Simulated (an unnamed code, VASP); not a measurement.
**MoS2: VASP beside the unnamed code**

Aim: how closely do two programs agree when they are given the same cell, functional and k mesh?

Calculated with the unnamed code; plane waves, with VASP 6.6.1 beside it; single point at PBE and G0W0 gap at PBE.

The database entry behind the starting cell differs from later determinations by our own check (about 0.3 % long), so it need not match the best structure at ambient conditions.

### Step 1. Set-up

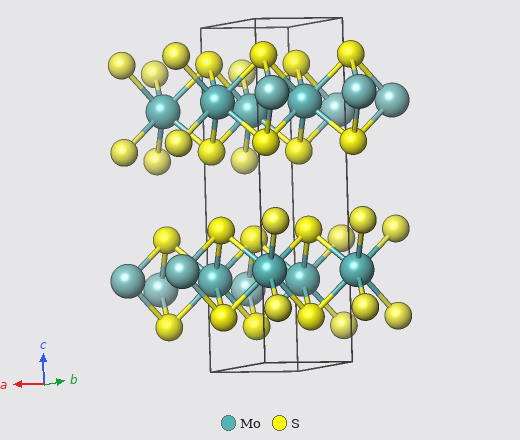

The starting structure, seen from a free direction (molybdenum teal, sulfur yellow). 2×2×1 cells are drawn. Some periodic images of atoms are drawn too.

As a file:

```
Mo S
1.0
     3.13731    0.00000    0.00000
    -1.56865    2.71699    0.00000
     0.00000    0.00000   12.32400
Mo S
2 4
Direct
  0.66667 0.33333 0.75000
  0.33333 0.66667 0.25000
  0.66667 0.33333 0.37671
  0.33333 0.66667 0.87671
  0.66667 0.33333 0.12329
  0.33333 0.66667 0.62329
```

### Step 2. VASP: single point, PBE

A single point gives forces, pressure and levels at one fixed geometry, so differences don't come from the geometry; what else differs is listed under the comparison.

Lines of VASP's logs that name or quote its potential files are left out.

Contents of INCAR:

```
SYSTEM = MoS2
PREC = Accurate
ENCUT = 370
EDIFF = 1E-08
NELM = 100
ISMEAR = 0
SIGMA = 0.01
LREAL = .FALSE.
ALGO = Normal
GGA = PE
NBANDS = 32
LASPH = .TRUE.
LORBIT = 11
LWAVE = .TRUE.
LCHARG = .FALSE.
KPAR = 4
```

Contents of POSCAR:

```
MoS2
1.0
    3.1373100000      0.0000000000      0.0000000000
   -1.5686550000      2.7169901596      0.0000000000
    0.0000000000      0.0000000000     12.3240000000
Mo S
2 4
Direct
    0.6666666667      0.3333333333      0.7500000000
    0.3333333333      0.6666666667      0.2500000000
    0.6666666667      0.3333333333      0.3767056880
    0.3333333333      0.6666666667      0.8767056880
    0.6666666667      0.3333333333      0.1232943120
    0.3333333333      0.6666666667      0.6232943120
```

Contents of KPOINTS:

```
Automatic mesh
0
Gamma
6 6 1
0 0 0
```

Potentials, in the order of the species: Mo_sv_GW and S_GW (PBE family, release 64).

On the command line:

```sh
$ mpirun -np 8 vasp_std
```

Numbers of over 12 decimals in the logs are rounded to 6 here.

Output:

```text
[banner, memory and clock lines left out]
running    8 mpi-ranks, on    1 nodes
 distrk:  each k-point on    2 cores,    4 groups
 distr:  one band on    1 cores,    2 groups

 POSCAR found type information on POSCAR MoS
 POSCAR found :  2 types and       6 ions
|                                                                             |
|           W    W    AA    RRRRR   N    N  II  N    N   GGGG   !!!           |
|           W    W   A  A   R    R  NN   N  II  NN   N  G    G  !!!           |
|           W    W  A    A  R    R  N N  N  II  N N  N  G       !!!           |
|           W WW W  AAAAAA  RRRRR   N  N N  II  N  N N  G  GGG   !            |
|           WW  WW  A    A  R   R   N   NN  II  N   NN  G    G                |
|           W    W  A    A  R    R  N    N  II  N    N   GGGG   !!!           |
|                                                                             |
|     For optimal performance we recommend to set                             |
|       NCORE = 2 up to number-of-cores-per-socket                            |
|     NCORE specifies how many cores store one orbital (NPAR=cpu/NCORE).      |
|     This setting can greatly improve the performance of VASP for DFT.       |
|     The default, NCORE=1 might be grossly inefficient on modern             |
|     multi-core architectures or massively parallel machines. Do your        |
|     Unfortunately you need to use the default for GW and RPA                |
|     calculations (for HF NCORE is supported but not extensively tested      |
|     yet).                                                                   |
|                                                                             |

 LDA part: xc-table for (Slater+PW92), standard interpolation
 POSCAR, INCAR and KPOINTS ok, starting setup
 FFT: planning ... GRIDC
 FFT: planning ... GRID_SOFT
 FFT: planning ... GRID
 WAVECAR not read
 entering main loop
       N       E                     dE             d eps       ncg     rms          rms(c)
DAV:   1     0.326137799454E+03    0.32614E+03   -0.24965E+04   536   0.123E+03
DAV:   2    -0.223286054714E+02   -0.34847E+03   -0.33927E+03   648   0.491E+02
DAV:   3    -0.504538859890E+02   -0.28125E+02   -0.27911E+02   664   0.124E+02
DAV:   4    -0.517609507591E+02   -0.13071E+01   -0.13038E+01   728   0.296E+01
DAV:   5    -0.518341508546E+02   -0.73200E-01   -0.73146E-01   768   0.571E+00    0.147E+01
DAV:   6    -0.464251818690E+02    0.54090E+01   -0.48014E+01   784   0.473E+01    0.698E+00
DAV:   7    -0.450755867378E+02    0.13496E+01   -0.99719E+00   808   0.225E+01    0.393E+00
DAV:   8    -0.450204760571E+02    0.55111E-01   -0.62183E-01   656   0.514E+00    0.103E+00
DAV:   9    -0.450264561279E+02   -0.59801E-02   -0.77198E-02   752   0.159E+00    0.435E-01
DAV:  10    -0.450248184031E+02    0.16377E-02   -0.14675E-02   792   0.106E+00    0.154E-01
DAV:  11    -0.450247817834E+02    0.36620E-04   -0.24740E-03   744   0.414E-01    0.669E-02
DAV:  12    -0.450246949603E+02    0.86823E-04   -0.54648E-04   744   0.169E-01    0.869E-03
DAV:  13    -0.450247035171E+02   -0.85568E-05   -0.52286E-05   632   0.366E-02    0.862E-03
DAV:  14    -0.450247029306E+02    0.58644E-06   -0.52653E-06   728   0.190E-02    0.231E-03
DAV:  15    -0.450247032296E+02   -0.29896E-06   -0.57551E-07   608   0.515E-03    0.999E-04
DAV:  16    -0.450247033210E+02   -0.91419E-07   -0.15608E-07   624   0.227E-03    0.221E-04
DAV:  17    -0.450247033393E+02   -0.18285E-07   -0.82340E-09   392   0.103E-03    0.201E-04
DAV:  18    -0.450247033519E+02   -0.12659E-07   -0.34474E-09   392   0.537E-04    0.674E-05
DAV:  19    -0.450247033696E+02   -0.17670E-07   -0.16107E-09   392   0.499E-04    0.409E-05
DAV:  20    -0.450247033708E+02   -0.11614E-08   -0.76154E-10   392   0.336E-04
   1 F= -.45024703E+02 E0= -.45024703E+02  d E =0.000000E+00
 writing wavefunctions
```

Hardware: 8 MPI ranks of Intel Xeon Platinum 8488C (Sapphire Rapids), shared host.

From OUTCAR (step 2):

```text
ion  position               nearest neighbor table
   1  0.667  0.333  0.750-   4 2.39   6 2.39   4 2.39   6 2.39   4 2.39   6 2.39
   2  0.333  0.667  0.250-   3 2.39   5 2.39   3 2.39   5 2.39   3 2.39   5 2.39
   3  0.667  0.333  0.377-   2 2.39   2 2.39   2 2.39
   4  0.333  0.667  0.877-   1 2.39   1 2.39   1 2.39
   5  0.667  0.333  0.123-   2 2.39   2 2.39   2 2.39
   6  0.333  0.667  0.623-   1 2.39   1 2.39   1 2.39

  LATTYP: Found a hexagonal cell.
 ALAT       =     3.1373100000
 C/A-ratio  =     3.9282060109

 Subroutine GETGRP returns: Found 24 space group operations
 (whereof 12 operations were pure point group operations)

The static configuration has the point symmetry D_3d.
 The point group associated with its full space group is D_6h.

 Found      7 irreducible k-points:

   k-points           NKPTS =      7   k-points in BZ     NKDIM =      7   number of bands    NBANDS=     32

   dimension x,y,z NGX =    20 NGY =   20 NGZ =   80
   dimension x,y,z NGXF=    40 NGYF=   40 NGZF=  160

   ENCUT  =  370.0 eV  27.19 Ry    5.21 a.u.   4.92  4.92 19.33*2*pi/ulx,y,z

   NELECT =      52.0000    total number of electrons

 k-points in reciprocal lattice and weights: Automatic mesh
   0.00000000  0.00000000  0.00000000       0.028
   0.16666667  0.00000000  0.00000000       0.167
   0.33333333  0.00000000  0.00000000       0.167
   0.50000000  0.00000000  0.00000000       0.083
   0.16666667  0.16666667  0.00000000       0.167
   0.33333333  0.16666667  0.00000000       0.333
   0.33333333  0.33333333  0.00000000       0.056

 average (electrostatic) potential at core
       1 -99.6600       2 -99.6600       3 -87.5509       4 -87.5509       5 -87.5509
       6 -87.5509

 E-fermi :   7.8934

 k-point     1 :       0.0000    0.0000    0.0000
  band No.  band energies     occupation
    ...
     22       5.5930      2.00000
     23       5.5930      2.00000
     24       6.4542      2.00000
     25       6.4744      2.00000
     26       7.6850      2.00000
     27       9.8953      0.00000
     28       9.9081      0.00000
     29       9.9237      0.00000
     30       9.9306      0.00000
     31      10.0736      0.00000
    ...

 k-point     2 :       0.1667    0.0000    0.0000
  band No.  band energies     occupation
    ...
     22       5.0220      2.00000
     23       5.6424      2.00000
     24       6.4549      2.00000
     25       6.5307      2.00000
     26       6.9251      2.00000
     27       9.2364      0.00000
     28       9.6432      0.00000
     29       9.6538      0.00000
     30       9.8047      0.00000
     31       9.8611      0.00000
    ...

 k-point     3 :       0.3333    0.0000    0.0000
  band No.  band energies     occupation
    ...
     22       5.6258      2.00000
     23       5.6751      2.00000
     24       5.7892      2.00000
     25       5.8625      2.00000
     26       6.1230      2.00000
     27       9.1274      0.00000
     28       9.2787      0.00000
     29       9.4334      0.00000
     30       9.8637      0.00000
     31      10.2512      0.00000
    ...

  Total        3.7136726      3.7136726      3.5668409      0.0000000     -0.0000000      0.0000000
  in kB       56.6391871     56.6391871     54.3997787      0.0000000     -0.0000000      0.0000000
  external PRESSURE =      55.8927176 kB  Pullay stress =       0.0000000 kB

  energy-cutoff  :      370.00
  volume of cell :      105.05
      direct lattice vectors                 reciprocal lattice vectors
     3.137310000  0.000000000  0.000000000     0.318744402  0.184027166  0.000000000
    -1.568655000  2.716990160  0.000000000     0.000000000  0.368054333  0.000000000
     0.000000000  0.000000000 12.324000000     0.000000000  0.000000000  0.081142486

 POSITION                                       TOTAL-FORCE (eV/Angst)
 -----------------------------------------------------------------------------------
      1.56866      0.90566      9.24300         0.000000     -0.000000      0.000000
     -0.00000      1.81133      3.08100        -0.000000      0.000000      0.000000
      1.56866      0.90566      4.64252         0.000000      0.000000      0.222356
     -0.00000      1.81133     10.80452        -0.000000      0.000000      0.222356
      1.56866      0.90566      1.51948         0.000000      0.000000     -0.222356
     -0.00000      1.81133      7.68148        -0.000000      0.000000     -0.222356
 -----------------------------------------------------------------------------------
    total drift:                               -0.000000      0.000000     -0.000000

  FREE ENERGIE OF THE ION-ELECTRON SYSTEM (eV)
  ---------------------------------------------------
  free  energy   TOTEN  =       -45.0247033708 eV

  energy  without entropy=      -45.0247033708  energy(sigma->0) =      -45.02470337

 total charge
# of ion       s       p       d       f       tot
--------------------------------------------------
    1        2.110   6.054   3.063   0.031  11.258
    2        2.110   6.054   3.063   0.031  11.258
    3        1.355   2.313   0.074   0.000   3.742
    4        1.355   2.313   0.074   0.000   3.742
    5        1.355   2.313   0.074   0.000   3.742
    6        1.355   2.313   0.074   0.000   3.742
--------------------------------------------------
tot          9.640  21.358   6.424   0.062  37.485

[... 3 further parts left out ...]
```

The run ends at a pressure of 5.59 GPa, with forces up to 0.22 eV/Å.

### Step 3. The unnamed code: single point, PBE

The unnamed code runs on its default PAW (the set named soft_2) files.

The same cell, functional, mesh and smearing now go to the unnamed code, which takes its cutoff from its data sets.

Contents of input.yaml:

```yaml
crystal:
  lattice:
    - [3.13731, 0.0, 0.0]
    - [-1.568655, 2.7169901596, 0.0]
    - [0.0, 0.0, 12.324]
  atoms:
    - { symbol: Mo, position: [0.6666666667, 0.3333333333, 0.75] }
    - { symbol: Mo, position: [0.3333333333, 0.6666666667, 0.25] }
    - { symbol: S, position: [0.6666666667, 0.3333333333, 0.376705688] }
    - { symbol: S, position: [0.3333333333, 0.6666666667, 0.876705688] }
    - { symbol: S, position: [0.6666666667, 0.3333333333, 0.123294312] }
    - { symbol: S, position: [0.3333333333, 0.6666666667, 0.623294312] }
hamiltonian:
  xc: pbe
  pseudopotentials: { kind: paw }
kpoints:
  mp_grid: { grid: [6, 6, 1] }
scf:
  occupations: { method: gaussian, width: 0.01 }
  n_extra_bands: 5
output:
  forces: true
  stress: true
  eigenvalues: true
```

On the command line:

```sh
$ dft run input.yaml --threads 4 --pin off --max-ram 9216MiB --backend cpu --events-out ev --progress --plain --runs-dir out
```

Output:

```text
scf.n_extra_bands = 5 over 26 filled bands (N_el = 52.0): the run solves 31 bands
Engine: dft, aarch64-unknown-linux-gnu
Pseudopotentials: kind: paw
Pseudopotential: Mo, paw, valence charge 14, recommended cutoff 420 eV (normal), Mo.paw
Pseudopotential: S, paw, valence charge 6, recommended cutoff 420 eV (normal), S.paw
Functional definition: PBE
  parameter kappa = 0.804
  parameter beta = 0.066725
  exchange = pbe_x(kappa = kappa, mu = beta*pi^2/3)
  correlation = pbe_c(beta = beta)
Crystal: 6 atoms, lattice volume = 105.050 Å³
Basis set: ecut = 420 eV, 2033 PW (Γ), exchange–correlation on 48×48×180 points (8 copies of the dense FFT grid, shifted against one another)
Bands: 31, of which v1, the nominal top of the filled ones, is band 26 counted from 1 (25 counted from 0)
Symmetry: 24 space group operations
Space group: P63/mmc (ITA 194), of the structure as read, at distance tolerance 4.7e-5 Å
k-points: 7 of 36
Non-local potential: Mo, projectors of the file, l = 0: 3, l = 1: 2, l = 2: 2, l = 3: 1
Non-local potential: S, projectors of the file, l = 0: 2, l = 1: 2, l = 2: 2
PAW form: soft (Blöchl's): semilocal exchange-correlation on the pseudo side does not see the compensation charge
PAW one-centre angular grid: Mo, 590 points (default); XC on 64 Gauss nodes
PAW one-centre angular grid: S, 110 points (default); XC on 64 Gauss nodes
Initial density: superposition of atomic densities (neutral atoms: chi_scale 0, normalization atom), corrected by the library's trained network
Initial wavefunctions: pseudopotential atomic-orbital guess
Functional: x = pbe(κ = 0.804, μ = 0.219515), c = pbe(β = 0.066725)
SCF iter   1: F=—  HF=-13525.447556 eV  |F-HF|=—  |Δ(HF+E_count)|=         —  Δρ=5.61e-3  dr2=7.61e-3  ethr=1.77e-3  ⟨swp⟩=7.0  Hψ=955  notcnv=0
preconditioner: auto → Resta (q_TF=auto, 2.427 Å⁻¹)  ε∞=8.9  [insulator: Δε(μ)=0.910 eV  Ē_g=7.719 eV  σ=0.010 eV  W_gap=1.00  n_scr=26 (ndim 8)  ℏωp=21.7 eV  f_vac=0.015  D(μ)=0.00/eV (n_scr^D=0)  ε∞_Penn≈8.9]
SCF iter   2: F=—  HF=-13525.456290 eV  |F-HF|=—  |Δ(HF+E_count)|=   8.73e-3  Δρ=3.21e-3  dr2=2.44e-3  ethr=1.46e-5  ⟨swp⟩=2.1  Hψ=429  notcnv=0  defer=6
SCF iter   3: F=—  HF=-13525.461137 eV  |F-HF|=—  |Δ(HF+E_count)|=   4.85e-3  Δρ=5.52e-4  dr2=7.02e-4  ethr=4.70e-6  ⟨swp⟩=2.0  Hψ=350  notcnv=0  defer=6
SCF iter   4: F=—  HF=-13525.461070 eV  |F-HF|=—  |Δ(HF+E_count)|=   6.64e-5  Δρ=1.21e-4  dr2=9.96e-6  ethr=1.35e-6  ⟨swp⟩=2.0  Hψ=282  notcnv=0  defer=6
SCF iter   5: F=—  HF=-13525.461218 eV  |F-HF|=—  |Δ(HF+E_count)|=   1.48e-4  Δρ=5.49e-5  dr2=2.43e-6  ethr=1.92e-8  ⟨swp⟩=2.0  Hψ=314  notcnv=0  defer=6
SCF iter   6: F=—  HF=-13525.461221 eV  |F-HF|=—  |Δ(HF+E_count)|=   3.37e-6  Δρ=1.21e-5  dr2=4.40e-7  ethr=4.67e-9  ⟨swp⟩=2.0  Hψ=329  notcnv=0  defer=6
SCF iter   7: F=-13525.461221 eV  HF=-13525.461221 eV  |F-HF|=6.80e-9  |Δ(HF+E_count)|=   1.68e-7  Δρ=3.59e-6  dr2=2.85e-8  ethr=1.92e-10  ⟨swp⟩=7.3  Hψ=849  notcnv=0
SCF 1 converged in 7 iterations: F = -13525.461221 eV  dr2 = 2.85e-8
  greatest PAW one-centre occupation: 0.998 electrons in one spin orbital (limit 2), on the Mo atom at site 1 (counted from 0), in its partial waves of l = 0
SCF converged after 7 iterations
Free energy (F): -13525.461221 eV
Harris-Foulkes:  -13525.461221 eV  (|F-HF|=6.80e-9)
Internal energy: -13525.461221 eV  (E = F + TS)
E sigma→0 (E₀):  -13525.461221 eV
Fermi energy:    11.641510 eV
--- Per-component energies (eV) ---
  E_band       = -297.578412
  E_kinetic    = 1316.128600
  E_local      = -3934.455341  (includes V_loc(G=0)·N_el)
  E_nonlocal   = 398.608069
  E_hartree    = 1520.635965
  E_xc         = -758.581206
  E_vxc        = -812.143831  (∫ρ·V_xc dr)
  E_paw        = -8803.305485  (= ΣΔE_a)
  E_vpaw       = -306.979011  (= ΣTr[D̂ρ^β])
  E_aug_tail   = 0.000074  (compensation charges beyond the density's cutoff)
  E_ewald      = -3264.491897
  E_smearing   = -0.000000  (= −TS)
  E_closure    = 0.000000  (closes the sum)
  Σ components = -13525.461221   (vs F -13525.461221, Δ=0.00e0)
--- Forces (eV/Å), atoms counted from 1 ---
  atom   1  Mo     0.00000000    -0.00000000     0.00000000
  atom   2  Mo    -0.00000000     0.00000000     0.00000000
  atom   3  S     -0.00000000     0.00000000     0.19299065
  atom   4  S     -0.00000000    -0.00000000     0.19299065
  atom   5  S     -0.00000000     0.00000000    -0.19299065
  atom   6  S     -0.00000000    -0.00000000    -0.19299065
  max |Σ_I F_I| component: 3.82e-17 eV/Å
--- Stress (GPa, compression-positive) ---
        5.662755       0.000000       0.000000
        0.000000       5.662755       0.000000
        0.000000       0.000000       5.394142
  P = ⅓ Tr σ = 5.5732 GPa (55.732 kbar)
--- Band table (eV; the first three rows and the last of 7) ---
  k-point 0: bands = [... 22 lower, 9.0967, 9.9574, 9.9764, 11.1868, 13.3994, 13.3994, 13.4263, 13.4263, ... 1 higher]
  k-point 1: bands = [... 22 lower, 9.1460, 9.9568, 10.0339, 10.4274, 12.7394, 13.1466, 13.1568, 13.3075, ... 1 higher]
  k-point 2: bands = [... 22 lower, 9.1790, 9.2930, 9.3651, 9.6254, 12.6296, 12.7816, 12.9361, 13.3660, ... 1 higher]
  k-point 6: bands = [... 22 lower, 8.4630, 8.4630, 10.4435, 10.6114, 12.3554, 12.3554, 13.0487, 14.0877, ... 1 higher]
```

Wall time 1.5 s (4 threads of Arm Neoverse N1, shared host); peak memory 0.37 GiB; 3.4 s of CPU time.

In the SCF lines HF is the Harris–Foulkes energy and dr2 the Hartree energy of the density residual, in eV; the loop may stop once dr2 is under the threshold and the program's other checks hold. Hψ counts applications of the Hamiltonian.

The run ends at a pressure of 5.57 GPa, with forces up to 0.19 eV/Å.

### Step 4. Differences

Known differences besides the PAW data sets themselves: the cutoff is 420 eV in the unnamed code and 370 eV in VASP. Total energies have different zeros and are not compared.

The two programs side by side:

```tsv
quantity	unnamed code	VASP	difference
gap on the k mesh (eV)	0.910	0.909	+0.001
```

Forces (eV/Å; atoms numbered as in POSCAR):

```tsv
atom	unnamed code x, y, z	VASP x, y, z
Mo1	0.000, 0.000, 0.000	0.000, 0.000, 0.000
Mo2	0.000, 0.000, 0.000	0.000, 0.000, 0.000
S3	0.000, 0.000, 0.193	0.000, 0.000, 0.222
S4	0.000, 0.000, 0.193	0.000, 0.000, 0.222
S5	0.000, 0.000, -0.193	0.000, 0.000, -0.222
S6	0.000, 0.000, -0.193	0.000, 0.000, -0.222
```

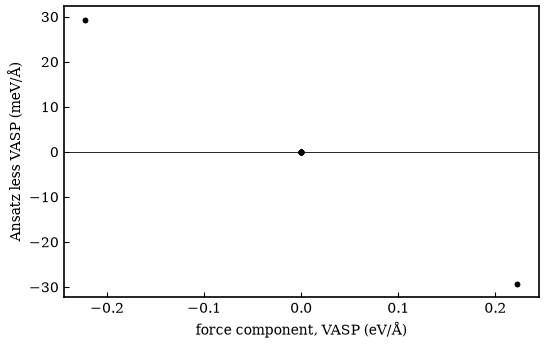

Difference of the force components against their size.

The forces differ by 14 meV/Å r.m.s., which is 13.2 % of the r.m.s. force of 0.10 eV/Å (both taken over all components).

### Step 5. Further runs

The difference is large enough to ask for its cause, so further runs change the set-up of one program at a time, as the table lists.

```tsv
run	r.m.s. force difference (meV/Å)
as above	14
The unnamed code's all-electron LAPW method	13
The unnamed code's larger PAW set (cutoff 640 eV)	13
norm-conserving potentials (cutoff 1088 eV)	15
```

Wall times of the further runs, in the table's order: the unnamed code 12 s, the unnamed code 2.8 s and the unnamed code 3.6 s, on 4 threads of Arm Neoverse N1, shared host.

(Part 1 of 2 ends here.)

[Lines on the potential files, build, host, timing and source positions are cut from VASP's logs without a mark.]

[Logs are printed without paths, hosts, clocks, repeated set-up lines and the standing remarks that a program may print on its own settings, such as how far it seeks lower states.]

[Hosts, paths, dates, database ids (printed as entryN), source tags and the programs' standing remarks are cut or masked in the printed files.]
